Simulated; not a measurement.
Run report: BiC53, field-gradient calculation (part 1 of 3)

- system: BiC53 (defect cell, 54 atoms in the cell)
- method: DFT, PBE, plane waves, PAW, spin-polarised

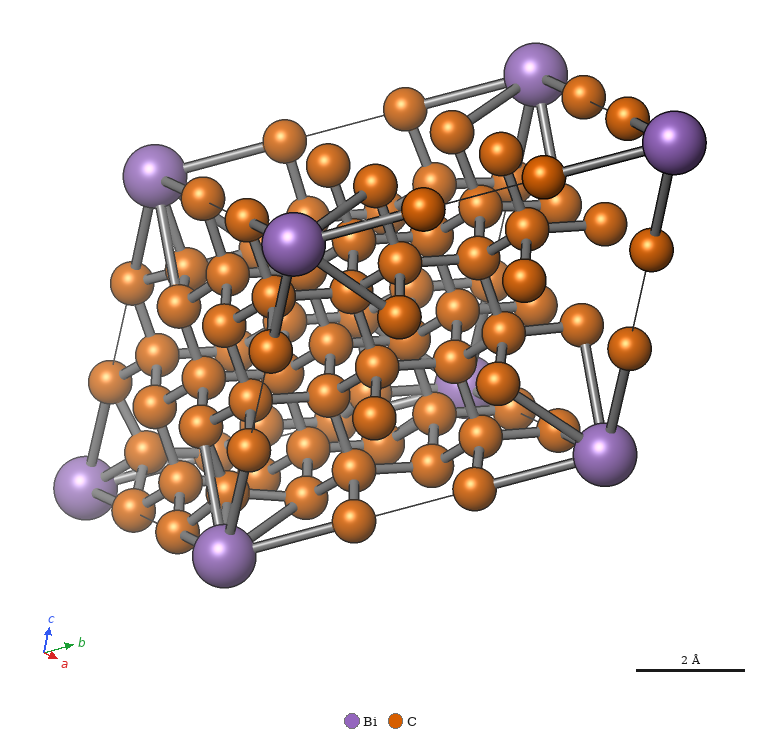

**Figure 1.** The structure (ball-and-stick view of the cell of the calculation, seen slightly off an axis). An atom can appear more than once, as a periodic image.

The input:
```yaml
crystal:
  lattice:
    - [0.0, 5.35011, 5.35011]
    - [5.35011, 0.0, 5.35011]
    - [5.35011, 5.35011, 0.0]
  atoms:
    - { symbol: Bi, position: [0.000121066, 0.000121066, 0.000121066], spin: 1.0 }
    - { symbol: C, position: [0.0020822027, 0.0020822027, 0.339778436] }
    - { symbol: C, position: [0.0020806651, 0.0020806651, 0.6565432437] }
    - { symbol: C, position: [0.0020822027, 0.339778436, 0.0020822027] }
    - { symbol: C, position: [-0.0007423508, 0.3337390502, 0.3337390502] }
    - { symbol: C, position: [0.002077118, 0.339780062, 0.6565426515] }
    - { symbol: C, position: [0.0020806651, 0.6565432437, 0.0020806651] }
    - { symbol: C, position: [0.002077118, 0.6565426515, 0.339780062] }
    - { symbol: C, position: [0.0001704683, 0.6667690348, 0.6667690348] }
    - { symbol: C, position: [0.339778436, 0.0020822027, 0.0020822027] }
    - { symbol: C, position: [0.3337390502, -0.0007423508, 0.3337390502] }
    - { symbol: C, position: [0.339780062, 0.002077118, 0.6565426515] }
    - { symbol: C, position: [0.3337390502, 0.3337390502, -0.0007423508] }
    - { symbol: C, position: [0.3337425737, 0.3337425737, 0.3337425737] }
    - { symbol: C, position: [0.3340445546, 0.3340445546, 0.6661926425] }
    - { symbol: C, position: [0.339780062, 0.6565426515, 0.002077118] }
    - { symbol: C, position: [0.3340445546, 0.6661926425, 0.3340445546] }
    - { symbol: C, position: [0.3340478809, 0.666193802, 0.666193802] }
    - { symbol: C, position: [0.6565432437, 0.0020806651, 0.0020806651] }
    - { symbol: C, position: [0.6565426515, 0.002077118, 0.339780062] }
    - { symbol: C, position: [0.6667690348, 0.0001704683, 0.6667690348] }
    - { symbol: C, position: [0.6565426515, 0.339780062, 0.002077118] }
    - { symbol: C, position: [0.6661926425, 0.3340445546, 0.3340445546] }
    - { symbol: C, position: [0.666193802, 0.3340478809, 0.666193802] }
    - { symbol: C, position: [0.6667690348, 0.6667690348, 0.0001704683] }
    - { symbol: C, position: [0.666193802, 0.666193802, 0.3340478809] }
    - { symbol: C, position: [0.666768295, 0.666768295, 0.666768295] }
    - { symbol: C, position: [0.103319528, 0.103319528, 0.103319528] }
    - { symbol: C, position: [0.0824420756, 0.0824420756, 0.4178010479] }
    - { symbol: C, position: [0.103319662, 0.103319662, 0.6905203901] }
    - { symbol: C, position: [0.0824420756, 0.4178010479, 0.0824420756] }
    - { symbol: C, position: [0.0824419499, 0.4177962347, 0.4177962347] }
    - { symbol: C, position: [0.0849593254, 0.416744296, 0.7493900518] }
    - { symbol: C, position: [0.103319662, 0.6905203901, 0.103319662] }
    - { symbol: C, position: [0.0849593254, 0.7493900518, 0.416744296] }
    - { symbol: C, position: [0.0849627762, 0.7493845288, 0.7493845288] }
    - { symbol: C, position: [0.4178010479, 0.0824420756, 0.0824420756] }
    - { symbol: C, position: [0.4177962347, 0.0824419499, 0.4177962347] }
    - { symbol: C, position: [0.416744296, 0.0849593254, 0.7493900518] }
    - { symbol: C, position: [0.4177962347, 0.4177962347, 0.0824419499] }
    - { symbol: C, position: [0.4169012146, 0.4169012146, 0.4169012146] }
    - { symbol: C, position: [0.4168994592, 0.4168994592, 0.749778069] }
    - { symbol: C, position: [0.416744296, 0.7493900518, 0.0849593254] }
    - { symbol: C, position: [0.4168994592, 0.749778069, 0.4168994592] }
    - { symbol: C, position: [0.4167495115, 0.7493849821, 0.7493849821] }
    - { symbol: C, position: [0.6905203901, 0.103319662, 0.103319662] }
    - { symbol: C, position: [0.7493900518, 0.0849593254, 0.416744296] }
    - { symbol: C, position: [0.7493845288, 0.0849627762, 0.7493845288] }
    - { symbol: C, position: [0.7493900518, 0.416744296, 0.0849593254] }
    - { symbol: C, position: [0.749778069, 0.4168994592, 0.4168994592] }
    - { symbol: C, position: [0.7493849821, 0.4167495115, 0.7493849821] }
    - { symbol: C, position: [0.7493845288, 0.7493845288, 0.0849627762] }
    - { symbol: C, position: [0.7493849821, 0.7493849821, 0.4167495115] }
    - { symbol: C, position: [0.7501185678, 0.7501185678, 0.7501185678] }
  symmetry: { detect: false }
magnetization:
  spin_polarized: true
kpoints:
  mp_grid: { grid: [3, 3, 3] }
scf:
  occupations: { method: fermi_dirac, width: 0.01 }
hamiltonian:
  xc: pbe
  pseudopotentials: { kind: paw }
output:
  forces: true
  stress: true
  populations: true
  efg: { quadrupole_moments_barn: { Bi: -0.516 }, contact_densities: true }
```

Run on 4 threads of Arm Neoverse V1, 24 GiB of memory available, shared host.

Command:
```bash
dft run input.yaml --threads 4 --pin off --max-ram 8192MiB --backend cpu --events-out ev --progress --plain --runs-dir out
```

The program's output:
```
Bi: output.efg is read without spin–orbit coupling, which moves field gradients at and beside such atoms by some per cent and up to a factor of two; PAW files take it under magnetization.noncollinear and magnetization.spin_orbit
Engine: dft, aarch64-unknown-linux-gnu
Pseudopotentials: kind: paw
Pseudopotential: Bi, paw, valence charge 15, recommended cutoff 420 eV (normal), Bi.paw
Pseudopotential: C, paw, valence charge 4, recommended cutoff 420 eV (normal), C.paw
Functional definition: PBE
  parameter kappa = 0.804
  parameter beta = 0.06672455060314922
  exchange = pbe_x(kappa = kappa, mu = beta*pi^2/3)
  correlation = pbe_c(beta = beta)
Crystal: 54 atoms, lattice volume = 306.280 Å³
Basis set: ecut = 420 eV, 5961 PW (Γ), exchange–correlation on 108×108×108 points (8 copies of the dense FFT grid, shifted against one another)
Bands: 168, of which v1, the nominal top of the filled ones, is band 114 counted from 1 (113 counted from 0)
Symmetry: 1 space group operations
k-points: 14 of 27 (time reversal used)
Non-local potential: Bi, projectors of the file, l = 0: 2, l = 1: 2, l = 2: 2, l = 3: 2
Non-local potential: C, projectors of the file, l = 0: 2, l = 1: 2, l = 2: 1
PAW form: soft (Blöchl's): semilocal exchange-correlation on the pseudo side does not see the compensation charge
PAW one-centre angular grid: Bi, 590 points (default); XC on 64 Gauss nodes
PAW one-centre angular grid: C, 110 points (default); XC on 64 Gauss nodes
Initial density: superposition of atomic densities (chi_scale 0.1, normalization cell, long waves kept (reshape's long-wave potential 0.13 eV rms))
Starting moments: Σ|m| = 1 μB on 1 of 54 sites
Initial wavefunctions: pseudopotential atomic-orbital guess
Functional: x = pbe(κ = 0.804, μ = 0.2195149727645171), c = pbe(β = 0.06672455060314922)
SCF iter   1: F=—  HF=-25683.859815 eV  |F-HF|=—  |Δ(HF+E_count)|=         —  Δρ=7.49e-2 (↑7.49e-2 ↓7.44e-2)  dr2=5.22e1  dr2_m=3.64e-1  M=0.548 μB ∫|m|=0.549 μB  β_m=0.30  ethr=3.10e-3  ⟨swp⟩=6.0  Hψ=20453  notcnv=0  defer=441
preconditioner: auto → Resta (q_TF=auto, 2.595 Å⁻¹)  ε∞=4.2  [insulator: Δε(μ)=0.038 eV  Ē_g=17.746 eV  σ=0.010 eV  W_gap=0.54  n_scr=88 (ndim 8)  ℏωp=32.0 eV  f_vac=0.000  D(μ)=11.40/eV (n_scr^D=88)  ε∞_Penn≈4.2]
spin=Collinear: Resta preconditioning applied to the charge; magnetization (m = ρ↑ − ρ↓) channel mixes plain (no charge-response kernel on spin).
SCF iter   2: F=—  HF=-25675.620097 eV  |F-HF|=—  |Δ(HF+E_count)|=    8.24e0  Δρ=5.32e-2 (↑5.30e-2 ↓5.32e-2)  dr2=2.58e1  dr2_m=1.88e-1  M=0.381 μB ∫|m|=0.382 μB  β_m=0.30  ethr=3.10e-3  ⟨swp⟩=2.7  Hψ=8286  notcnv=0  defer=1284
SCF iter   3: F=—  HF=-25667.457674 eV  |F-HF|=—  |Δ(HF+E_count)|=    8.16e0  Δρ=1.29e-2 (↑1.29e-2 ↓1.22e-2)  dr2=1.22e0  dr2_m=1.08e-1  M=0.061 μB ∫|m|=0.071 μB  β_m=0.30  ethr=3.10e-3  ⟨swp⟩=4.4  Hψ=7221  notcnv=0  defer=1284
SCF iter   4: F=—  HF=-25667.322383 eV  |F-HF|=—  |Δ(HF+E_count)|=   1.35e-1  Δρ=6.47e-3 (↑6.47e-3 ↓6.22e-3)  dr2=1.36e-1  dr2_m=5.10e-2  M=0.108 μB ∫|m|=0.113 μB  β_m=0.30  ethr=5.35e-4  ⟨swp⟩=3.1  Hψ=8710  notcnv=0  defer=1282
SCF iter   5: F=—  HF=-25667.396638 eV  |F-HF|=—  |Δ(HF+E_count)|=   7.43e-2  Δρ=3.82e-3 (↑3.82e-3 ↓3.81e-3)  dr2=2.98e-2  dr2_m=2.52e-2  M=0.108 μB ∫|m|=0.112 μB  β_m=0.30  ethr=5.98e-5  ⟨swp⟩=3.0  Hψ=6017  notcnv=0  defer=1282
SCF iter   6: F=—  HF=-25667.434612 eV  |F-HF|=—  |Δ(HF+E_count)|=   3.80e-2  Δρ=2.22e-3 (↑2.18e-3 ↓2.22e-3)  dr2=1.58e-3  dr2_m=1.26e-2  M=0.103 μB ∫|m|=0.106 μB  β_m=0.30  ethr=1.31e-5  ⟨swp⟩=2.9  Hψ=6815  notcnv=0  defer=1282
Mixer restart at iter 6: flushing history
spin-set hold released at iteration 6 (site moments contracting): the magnetisation degrees of freedom join the quasi-Newton model from the next iteration; the mixer history was flushed
SCF iter   7: F=—  HF=-25667.437061 eV  |F-HF|=—  |Δ(HF+E_count)|=   2.45e-3  Δρ=1.57e-3 (↑1.54e-3 ↓1.57e-3)  dr2=7.47e-4  dr2_m=6.35e-3  M=0.097 μB ∫|m|=0.100 μB  β_m=0.65  ethr=6.98e-7  ⟨swp⟩=2.0  Hψ=5074  notcnv=0  defer=1282
SCF iter   8: F=—  HF=-25667.440103 eV  |F-HF|=—  |Δ(HF+E_count)|=   3.04e-3  Δρ=1.05e-4 (↑1.05e-4 ↓1.04e-4)  dr2=1.48e-5  dr2_m=2.48e-5  M=0.066 μB ∫|m|=0.068 μB  β_m=0.74  ethr=3.29e-7  ⟨swp⟩=2.2  Hψ=6853  notcnv=0  defer=1282
SCF iter   9: F=—  HF=-25667.439969 eV  |F-HF|=—  |Δ(HF+E_count)|=   1.34e-4  Δρ=6.89e-5 (↑6.52e-5 ↓6.89e-5)  dr2=2.37e-6  dr2_m=1.18e-5  M=0.054 μB ∫|m|=0.056 μB  β_m=0.87  ethr=6.52e-9  ⟨swp⟩=2.0  Hψ=7913  notcnv=0  defer=1282
SCF iter  10: F=—  HF=-25667.440013 eV  |F-HF|=—  |Δ(HF+E_count)|=   4.37e-5  Δρ=4.27e-5 (↑4.27e-5 ↓3.33e-5)  dr2=1.32e-6  dr2_m=3.85e-6  M=0.035 μB ∫|m|=0.036 μB  β_m=0.94  ethr=1.04e-9  ⟨swp⟩=3.5  Hψ=8935  notcnv=0  defer=1282
SCF iter  11: F=—  HF=-25667.440027 eV  |F-HF|=—  |Δ(HF+E_count)|=   1.37e-5  Δρ=2.42e-5 (↑2.08e-5 ↓2.42e-5)  dr2=3.57e-7  dr2_m=1.32e-6  M=0.021 μB ∫|m|=0.022 μB  β_m=0.97  ethr=5.80e-10  ⟨swp⟩=3.0  Hψ=7823  notcnv=0  defer=1282
SCF iter  12: F=—  HF=-25667.440034 eV  |F-HF|=—  |Δ(HF+E_count)|=   7.60e-6  Δρ=3.58e-6 (↑3.58e-6 ↓3.11e-6)  dr2=9.60e-8  dr2_m=7.85e-9  M=0.001 μB ∫|m|=0.001 μB  β_m=0.93  ethr=4.41e-11  ⟨swp⟩=16.1  Hψ=34765  notcnv=0
SCF iter  13: F=—  HF=-25667.440034 eV  |F-HF|=—  |Δ(HF+E_count)|=   1.83e-8  Δρ=1.00e-6 (↑1.00e-6 ↓8.74e-7)  dr2=5.84e-9  dr2_m=9.08e-10  M=-0.001 μB ∫|m|=0.001 μB  β_m=0.93  ethr=4.23e-11  ⟨swp⟩=4.0  Hψ=12072  notcnv=0
SCF iter  14: F=-25667.440034 eV  HF=-25667.440034 eV  |F-HF|=7.28e-11  |Δ(HF+E_count)|=   4.76e-9  Δρ=2.52e-7 (↑2.52e-7 ↓1.96e-7)  dr2=3.11e-10  dr2_m=6.02e-11  M=-0.000 μB ∫|m|=0.000 μB  ethr=2.57e-12  ⟨swp⟩=3.0  Hψ=10432  notcnv=0
SCF 1 converged in 14 iterations: F = -25667.440034 eV  dr2 = 3.11e-10
  greatest PAW one-centre occupation: 0.989 electrons in one spin orbital (limit 2), on the Bi atom at site 0 (counted from 0), in its partial waves of l = 2
```

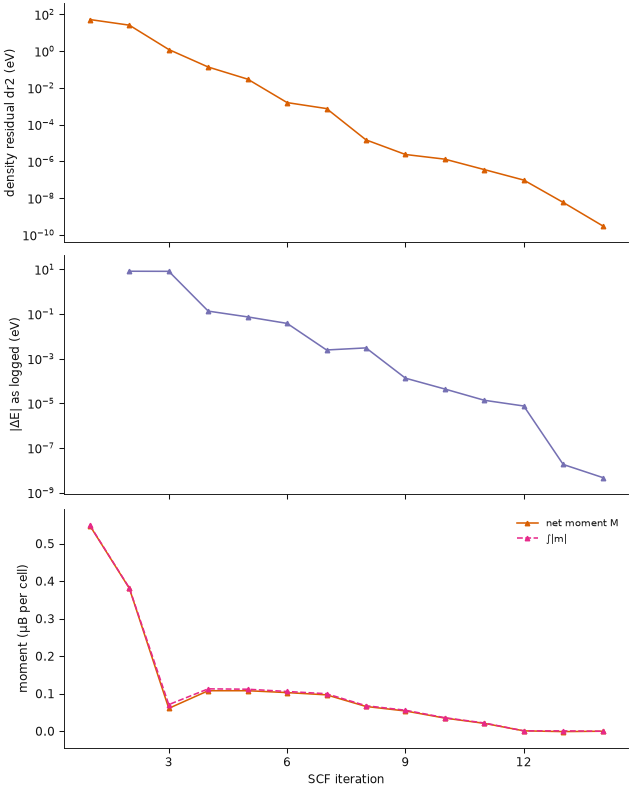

**Figure 2.** Convergence of the self-consistent field: density residual dr2, size of the energy change and magnetic moment against the SCF iteration. The residual falls at every step. The net moment goes from 0.5 to 0.0 μB per cell, and ∫|m| falls to zero.

```
WARN: the starting moments were not kept: the SCF closed with an absolute magnetisation of 1.4e-4 μB, where they sum to 1 μB in size (1 site). That is at most 0.1 of that sum. Measured as dr2_m measures the in/out step, that magnetisation stands 9.7e-10 eV from none, at or under the dr2_threshold of 1.0e-7 eV: it is no larger than a step whose dr2_m would equal this threshold. The system may hold no moment; this SCF shows only that its start led to no more than that. To try another start: raise the starting moments (crystal.atoms[].spin, magnetization.per_species, magnetization.initial_magnetization, or on a non-collinear deck that types none of these the spinor_matrix: blocks that start its atoms; where the total moment is fixed, keep their sum and leave initial_magnetization as it is; typed ones take the place of any that the run laid by itself, positive ones on a crystal's lanthanoids without a Hubbard term where scf.initial_density.shell_occupations: [] is typed) or, if the notice of its spin-set hold's release reads "site moments contracting" or "site moments show no strong build", lengthen the hold (scf.mixing.spin_hold: { on: { confirm: 4 } }). Each may lead to a state that holds a moment. A second SCF, from the converged charge density, with the starting moments and any scf.initial_density.shell_occupations laid on it anew, would have followed, and was not run: the deck does not ask for one (magnetization.retry_lost_moments is false, the default). To let it run, set magnetization.retry_lost_moments: true and run the deck again, where that key's refused combinations let it; where memory then withholds it, that run's warning says so.
SCF converged after 14 iterations
Magnetization: -0.0001 μB (113.4999 up, 113.5001 down)
Absolute magnetization: 0.0001 μB (∫|ρ↑−ρ↓|, with the PAW one-centre terms)
Spin contamination: 0.0000 ħ² per cell (⟨S²⟩ above its minimum at these occupations)
```

Time and hardware: the run behind this (54 atoms in its input) took 2.2 min of wall time on 4 threads of Arm Neoverse V1. The machine was shared with other jobs. The program was a development build.
